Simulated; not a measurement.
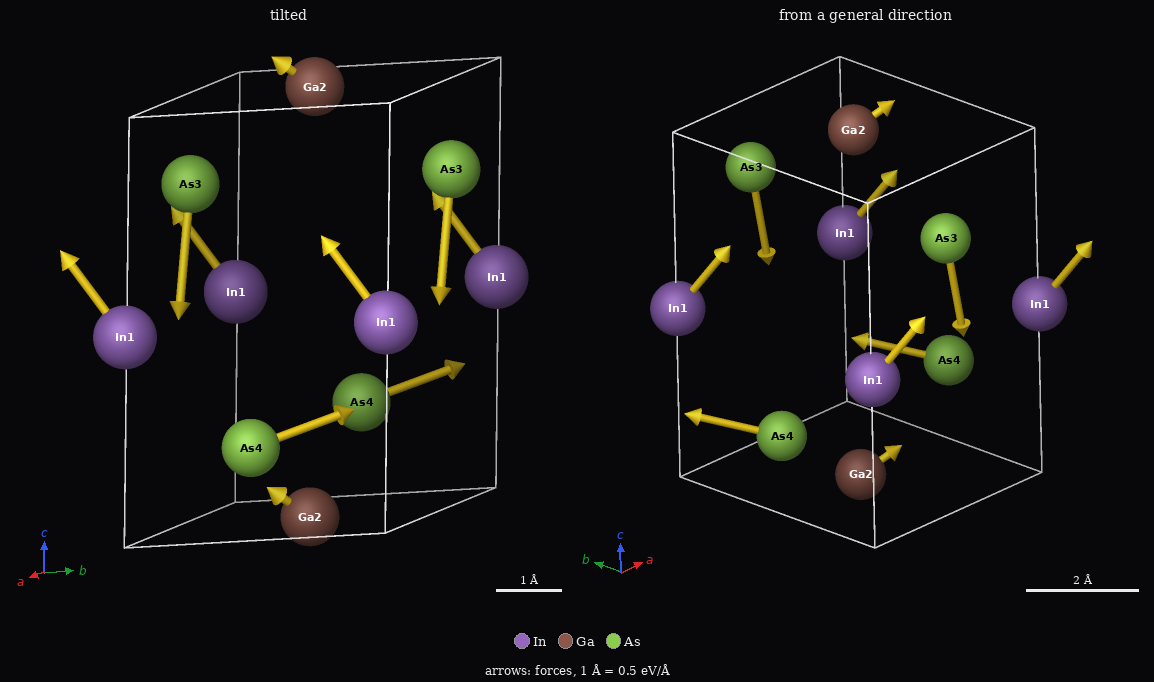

Structure drawing (spheres-only), viewed slightly off an axis and from a general direction. The frame is the simulation cell; atoms at its boundary are shown with their periodic copies. The arrows are the computed forces on the atoms.

System: InGaAs2. The calculation used an electronic-structure code, DFT PBE, scalar-relativistic, plane waves, PAW, with a kinetic-energy cutoff of 420 eV, k-point mesh 12×12×8, cold smearing of 0.1 eV, no spin polarisation.

### Is the structure at a minimum of the energy?

No. The atoms still feel forces of up to about 0.85 eV/Å, far above a usual threshold of 0.01 to 0.03 eV/Å.

### Name the atom under the greatest force.

As3, about 0.85 eV/Å.

### On average, how strongly is each element pushed?

Mean magnitudes: about In 0.62 eV/Å, Ga 0.25 eV/Å, As 0.78 eV/Å.

The initial geometry was a structure listed in the Materials Project. The cell was then strained or its atoms displaced on purpose. The program was used for an electronic-structure calculation on it.

The PBE single point behind this (4 atoms in its input) took 2.7 min of wall time on one thread of Intel Xeon Platinum 8488C (Sapphire Rapids), with a peak memory of 1.9 GiB. The host was shared, so the time is rough. The program was a development build.
